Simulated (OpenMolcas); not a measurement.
**Run report: NSF3, single-point calculation (part 1 of 2)**

NSF3, multiplicity 3, computed with PBE/def2-SVPD, UKS (OpenMolcas 26.06).

The geometry is that of the parent species in another charge or spin state. The geometry comes from this level: PBE0-D4/def2-TZVP.

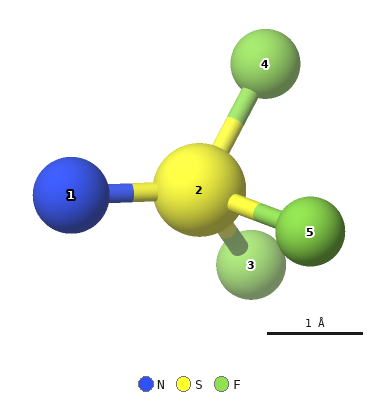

Fig. 1: The structure as given in the input (ball-and-stick view, seen at a tilt; atoms are numbered from 1 in the order of the input). Bond lengths as drawn: F–S 1.55 Å and N–S 1.41 Å.

**The input**
```
* F3NS Kohn-Sham DFT
>>> EXPORT MOLCAS_PRINT=2
&GATEWAY
BasLib
$CurrDir
Coord
5
bohr
N     -0.66070494    -0.00784236     3.00727236
S     -0.08945963    -0.00105825     0.40721708
F      1.93388902    -1.77501975    -0.77286019
F     -2.09498818    -0.60019591    -1.65490876
F      0.91124483     2.38409738    -0.98672050
Basis
def2-SVPD
Group
NoSym
&SEWARD
GridInput
Grid=UltraFine
End of Grid
&SCF
UHF
Spin
3
KSDFT
PBE
Thresholds
1e-10 1e-07 1e-07 1e-05
PrOrbitals
1 1
```

Run as:
```bash
export MOLCAS_MEM=1860
pymolcas run.input > run.log
```

**The program's output**
```
--- Start Module: gateway ---

                                              &GATEWAY

                       available to each process: 1.9 GB of memory, 1 thread

 Basis Set     1 Label: N.DEF2-SVPD
 Basis set is read from library:.
 basistype.tbl is not found

 Basis Set     2 Label: S.DEF2-SVPD
 Basis set is read from library:.
 basistype.tbl is not found

 Basis Set     3 Label: F.DEF2-SVPD
 Basis set is read from library:.
 basistype.tbl is not found

++    Symmetry information:
      ---------------------

                    Character Table for C1

                             E
                    a        1  x, y, xy, Rz, z, xz, Ry, yz, Rx, I
--

++    Basis set information:
      ----------------------

      Basis set label: N.DEF2-SVPD.........

      Electronic valence basis set:
      ------------------
      Associated Effective Charge   7.000000 au
      Associated Actual Charge      7.000000 au
      Nuclear Model: Point charge

      Shell  nPrim  nBasis  Cartesian Spherical Contaminant
         s       8       4        X
         p       4       2        X
         d       2       2                 X

      Basis set label: S.DEF2-SVPD.........

      Electronic valence basis set:
      ------------------
      Associated Effective Charge  16.000000 au
      Associated Actual Charge     16.000000 au
      Nuclear Model: Point charge

      Shell  nPrim  nBasis  Cartesian Spherical Contaminant
         s      11       5        X
         p       8       4        X
         d       2       2                 X

      Basis set label: F.DEF2-SVPD.........

      Electronic valence basis set:
      ------------------
      Associated Effective Charge   9.000000 au
      Associated Actual Charge      9.000000 au
      Nuclear Model: Point charge

      Shell  nPrim  nBasis  Cartesian Spherical Contaminant
         s       8       4        X
         p       5       3        X
         d       2       2                 X
--

++    Molecular structure info:
      -------------------------

                    ************************************************
                    **** Cartesian Coordinates / bohr, angstrom ****
                    ************************************************

     Center  Label                x              y              z                     x              y              z
        1      N1              -0.660705      -0.007842       3.007272             -0.349630      -0.004150       1.591380
        2      S2              -0.089460      -0.001058       0.407217             -0.047340      -0.000560       0.215490
        3      F3               1.933889      -1.775020      -0.772860              1.023370      -0.939300      -0.408980
        4      F4              -2.094988      -0.600196      -1.654909             -1.108620      -0.317610      -0.875740
        5      F5               0.911245       2.384097      -0.986721              0.482210       1.261610      -0.522150

                    ***************************************
                    *    InterNuclear Distances / bohr    *
                    ***************************************

               1 N1            2 S2            3 F3            4 F4            5 F5
    1 N1       0.000000
    2 S2       2.662077        0.000000
    3 F3       4.913678        2.938275        0.000000
    4 F4       4.913653        2.938277        4.288365        0.000000
    5 F5       4.913693        2.938271        4.288332        4.288347        0.000000

                    *******************************************
                    *    InterNuclear Distances / angstrom    *
                    *******************************************

               1 N1            2 S2            3 F3            4 F4            5 F5
    1 N1       0.000000
    2 S2       1.408711        0.000000
    3 F3       2.600207        1.554868        0.000000
    4 F4       2.600193        1.554869        2.269305        0.000000
    5 F5       2.600214        1.554866        2.269288        2.269295        0.000000

                    **************************************
                    *    Valence Bond Angles / degree    *
                    **************************************
                          Atom centers                 Phi
                      1 N1       2 S2       3 F3       122.58
                      1 N1       2 S2       4 F4       122.58
                      1 N1       2 S2       5 F5       122.58
                      3 F3       2 S2       4 F4        93.73
                      3 F3       2 S2       5 F5        93.73
                      4 F4       2 S2       5 F5        93.73
--

            Nuclear Potential Energy            284.22672896 au

--- Stop Module: gateway /rc=_RC_ALL_IS_WELL_ ---

--- Start Module: seward ---

                                              &SEWARD

                       available to each process: 1.9 GB of memory, 1 thread

               SEWARD will generate:
                  Multipole Moment integrals up to order  2
                  Kinetic Energy integrals
                  Nuclear Attraction integrals (point charge)
                  One-Electron Hamiltonian integrals
                  Velocity integrals
                  Orbital angular momentum around (  0.0208   0.0002  -0.0946 )
                  Velocity quadrupole around (  0.0208   0.0002  -0.0946 )
                  Two-Electron Repulsion integrals

                   Integrals are discarded if absolute value <: 1.00E-14
                   Integral cutoff threshold is set to       <: 1.00E-16

            Nuclear Potential Energy            284.22672896 au

      Basis set specifications :
      Symmetry species         a
      Basis functions          116

--- Stop Module: seward /rc=_RC_ALL_IS_WELL_ ---
--- Module seward spent 4 seconds ---

--- Start Module: scf ---

                                                &SCF

                       available to each process: 1.9 GB of memory, 1 thread

++    Input section:
      --------------

      Header of the integral files:

      Cartesian coordinates in angstrom:
      -----------------------------------------------------
      No.  Label        X            Y            Z
      -----------------------------------------------------
       1   N1        -0.34963000  -0.00415000   1.59138000
       2   S2        -0.04734000  -0.00056000   0.21549000
       3   F3         1.02337000  -0.93930000  -0.40898000
       4   F4        -1.10862000  -0.31761000  -0.87574000
       5   F5         0.48221000   1.26161000  -0.52215000
      -----------------------------------------------------
      Nuclear repulsion energy =  284.22672896
--

++    Orbital specifications:
      -----------------------

      Symmetry species               1
                                     a
      Frozen orbitals                0
      Start temperature = 0.500
      End temperature   = 0.010
      Temperature Factor= 0.460
      Deleted orbitals               0
      Total number of orbitals     116
      Number of basis functions    116
--

      Molecular charge                           0.000

      Numerical integration parameters
      --------------------------------
      Radial quadrature type:                         MHL
      Size of radial grid:                            99
      Lebedev angular grid:                           41
      Angular grid pruned with the crowding factor:  1.00E+10
                                 and fading factor:  1.00E+01
      Screening threshold for integral computation:   1.00E-11
      Radial quadrature accuracy:                     1.00E-25
      Maximum batch size:                             128
      AO values are stored on disk
      The same grid will be used for all iterations.

      DFT functional specifications
      -----------------------------
      Using Libxc version: 6.2.2
      Please cite the following reference:
      S. Lehtola, C. Steigemann, M. J.T. Oliveira, and M. A.L. Marques.,  SoftwareX 7, 1–5 (2018) doi:10.1016/j.softx.2017.11.002

      * Perdew, Burke & Ernzerhof
        - J. P. Perdew, K. Burke, and M. Ernzerhof.,  Phys. Rev. Lett. 77, 3865 (1996) doi:10.1103/PhysRevLett.77.3865
        - J. P. Perdew, K. Burke, and M. Ernzerhof.,  Phys. Rev. Lett. 78, 1396 (1997) doi:10.1103/PhysRevLett.78.1396
      * Perdew, Burke & Ernzerhof
        - J. P. Perdew, K. Burke, and M. Ernzerhof.,  Phys. Rev. Lett. 77, 3865 (1996) doi:10.1103/PhysRevLett.77.3865
        - J. P. Perdew, K. Burke, and M. Ernzerhof.,  Phys. Rev. Lett. 78, 1396 (1997) doi:10.1103/PhysRevLett.78.1396

++    Optimization specifications:
      ----------------------------

      SCF Algorithm: Conventional USCF
      D(i)-D(i-1) density differences are used
      Number of density matrices in core                 5
      Maximum number of NDDO SCF iterations            400
      Maximum number of HF SCF iterations              400
      Threshold for SCF energy change             1.00E-10
      Threshold for density matrix                1.00E-07
      Threshold for Fock matrix                   1.00E-07
      Threshold for linear dependence             1.00E-09
      Threshold at which DIIS is turned on        1.50E-01
      Maximum depth in the DIIS procedure                5
      Maximum depth in the BFGS Hessian update          30
      Threshold at which QNR/C2DIIS is turned on  7.50E-02
      Threshold for Norm(delta) (QNR/C2DIIS)      1.00E-05
      All orbitals punched on: UHFORB
--

      Input vectors read from INPORB
      Orbital file label: *Guess orbitals

++ Convergence information
                               UHF PBE        iterations: Energy and convergence statistics

Iter     Tot. PBE        One-elec.       Two-elec.     Energy      Max Dij or  Max Fij      DNorm      TNorm      AccCon     Time
         Energy          Energy          Energy        Change      Delta Norm                                                in Sec.
   1  -747.809160606 -1664.502021099   632.466131530   0.00E+00    2.28E-01*   6.68E-01*    1.12E+01   2.62E+02   None         3.
   2  -742.293460289 -1621.794732548   595.274543297   5.52E+00*   3.06E-01*   6.77E-02*    4.25E+01   2.53E+02   EDIIS        2.
   3  -746.752145544 -1662.832659718   631.853785213  -4.46E+00*   2.88E-01*   2.55E-01*    8.34E+00   2.61E+02   EDIIS        2.
   4  -749.671703986 -1659.585385328   625.686952381  -2.92E+00*   4.58E-01*   2.63E-01*    6.18E+00   2.61E+02   EDIIS        2.
   5  -750.258212986 -1676.964738099   642.479796151  -5.87E-01*   3.78E-01*   9.85E-02*    5.00E+00   2.64E+02   EDIIS        2.
   6  -751.197749627 -1661.172812075   625.748333486  -9.40E-01*   5.81E-01*   6.32E-02*    5.84E+00   2.61E+02   EDIIS        2.
   7  -751.098933831 -1674.138327420   638.812664628   9.88E-02*   2.63E-01*   3.96E-02*    5.70E+00   2.63E+02   EDIIS        2.
   8  -751.231704842 -1668.646205588   633.187771784  -1.33E-01*   2.26E-01*   3.11E-02*    3.03E+00   2.62E+02   EDIIS        2.
   9  -751.198559545 -1665.961736131   630.536447624   3.31E-02*   1.96E-01*   2.08E-02*    2.18E+00   2.62E+02   EDIIS        2.
  10  -751.239879351 -1664.964352296   629.497743983  -4.13E-02*   1.46E-01*   1.49E-02*    1.66E+00   2.61E+02   EDIIS        2.
  11  -751.236463441 -1668.226094946   632.762902543   3.42E-03*   5.40E-02*   1.04E-02*    1.24E+00   2.62E+02   EDIIS        2.
  12  -751.242652807 -1666.956554131   631.487172361  -6.19E-03*   4.65E-02*   7.43E-03*    5.80E-01   2.62E+02   EDIIS        2.
  13  -751.244623985 -1666.588669634   631.117316687  -1.97E-03*   1.32E-01*   1.72E-02*    8.25E-01   2.62E+02   EDIIS        2.
  14  -751.234982140 -1666.340576670   630.878865569   9.64E-03*   3.77E-02*   8.83E-03*    6.03E-01   2.62E+02   EDIIS        2.

       Fermi aufbau procedure completed!
      nOcc(alpha)=   26
      nOcc(beta) =   24
```

Time and hardware: the OpenMolcas run behind this (5 atoms in its input) took 1.9 min on one thread of Arm Neoverse V2. The host was shared with other jobs.
